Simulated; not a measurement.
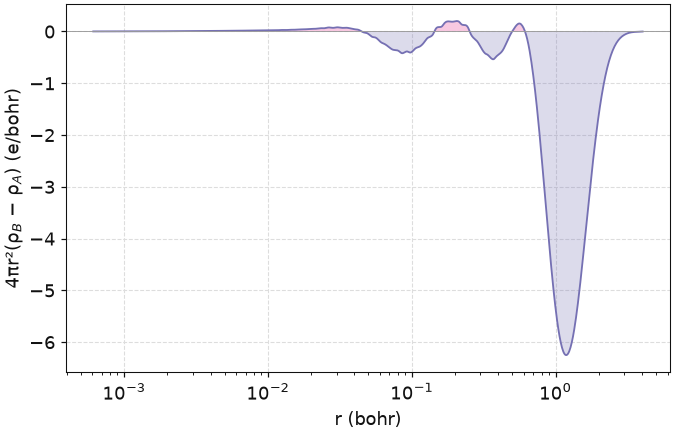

Two charge states of lead were computed: Pb¹¹⁺ in [Kr] 4d10 4f14 5s2 5p5 5d4 (5p1/2: 2, 5p3/2: 3, 5d3/2: 4); Pb⁵⁺ in [Kr] 4d10 4f14 5s2 5p5 5d10 (5p1/2: 2, 5p3/2: 3). Level of theory: Dirac Kohn-Sham, relativistic LDA (MacDonald-Vosko exchange, VWN5 correlation), spin-unpolarised, spherical densities, finite nucleus. Computed with the in-house radial solver.

The plot shows the radial density of run B less that of run A; on the logarithmic r axis, areas aren't charges.

Which run is A and which is B? Where does the charge move?

A is Pb⁵⁺ in [Kr] 4d10 4f14 5s2 5p5 5d10 (5p1/2: 2, 5p3/2: 3); B is Pb¹¹⁺ in [Kr] 4d10 4f14 5s2 5p5 5d4 (5p1/2: 2, 5p3/2: 3, 5d3/2: 4). B holds hardly more charge than A anywhere and 6.0 electrons fewer where it is negative (most at r = 1.2 bohr), a net change of −6. The energy of B less that of A is 794.5 eV.

Two timed runs behind this needed 0.19 s of wall time each, on one thread (processor not recorded).
